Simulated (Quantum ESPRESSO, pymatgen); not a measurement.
# The cell of GeS by four functionals, against the measured one

GeS in the orthorhombic space group Pnma, a = 10.481 Å, b = 3.646 Å and c = 4.299 Å, as measured (Zeitschrift fuer Kristallographie, Kristallgeometrie, Kristallphysik, Kristallchemie 148, 295 (1978)). The cell and the atoms were relaxed at zero pressure with four functionals in Quantum ESPRESSO.

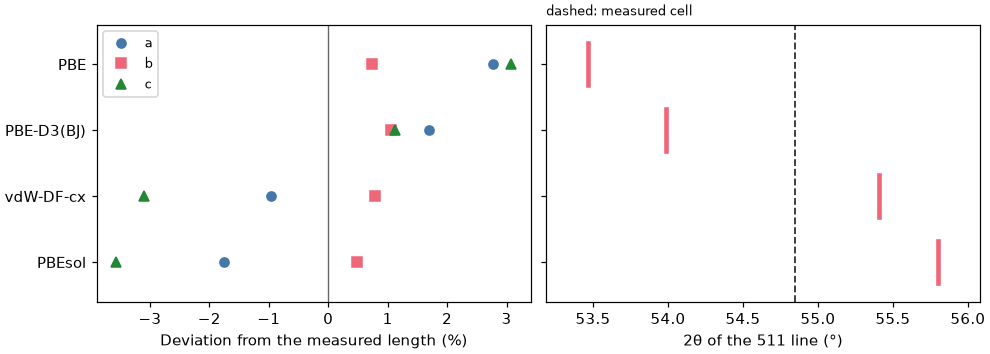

vdW-DF-cx comes closest to the measured volume (−3.3 %); PBEsol gives the smallest cell (−4.8 %) and PBE the largest (+6.7 %). The dispersion correction in PBE-D3(BJ) makes the cell's volume 2.6 % smaller than with PBE alone, most of all along c. In a powder pattern that matters: with Cu Kα radiation (1.5418 Å) the (511) line stands at 54.85° for the measured cell and between 53.47° and 55.80° for the computed ones. The computed cells leave out thermal expansion and zero-point motion, which usually make a real cell slightly larger; the temperature of the measurement isn't recorded.

```
functional   a (Å)  b (Å)  c (Å)  volume (%)
  measured  10.481  3.646  4.299            
    PBEsol  10.297  3.664  4.146        −4.8
 vdW-DF-cx  10.381  3.674  4.166        −3.3
PBE-D3(BJ)  10.659  3.685  4.347        +3.9
       PBE  10.772  3.673  4.431        +6.7
```

What the underlying runs cost (GeS), on shared hosts:

| program | run | level | atoms | k-mesh | cutoff | hardware | wall time |
| --- | --- | --- | --- | --- | --- | --- | --- |
| pymatgen | X-ray powder pattern | – | – | – | – | 4 threads of Arm Neoverse V2 | 1.5 s |
| Quantum ESPRESSO's pw.x | cell relaxation | PBE | 8 | 3×7×6 | 544.2 eV | 4 MPI ranks of Arm Neoverse V2 | 8.5 min |
| Quantum ESPRESSO's pw.x | cell relaxation | PBEsol | 8 | 3×7×6 | 544.2 eV | 4 MPI ranks of Arm Neoverse V2 | 12 min |
| Quantum ESPRESSO's pw.x | cell relaxation | PBE-D3(BJ) | 8 | 3×7×6 | 544.2 eV | 4 MPI ranks of Arm Neoverse V2 | 12 min |
| Quantum ESPRESSO's pw.x | cell relaxation | vdW-DF-cx | 8 | 3×7×6 | 544.2 eV | 4 MPI ranks of Arm Neoverse V2 | 13 min |

[This study's Quantum ESPRESSO runs used version 7.5.]
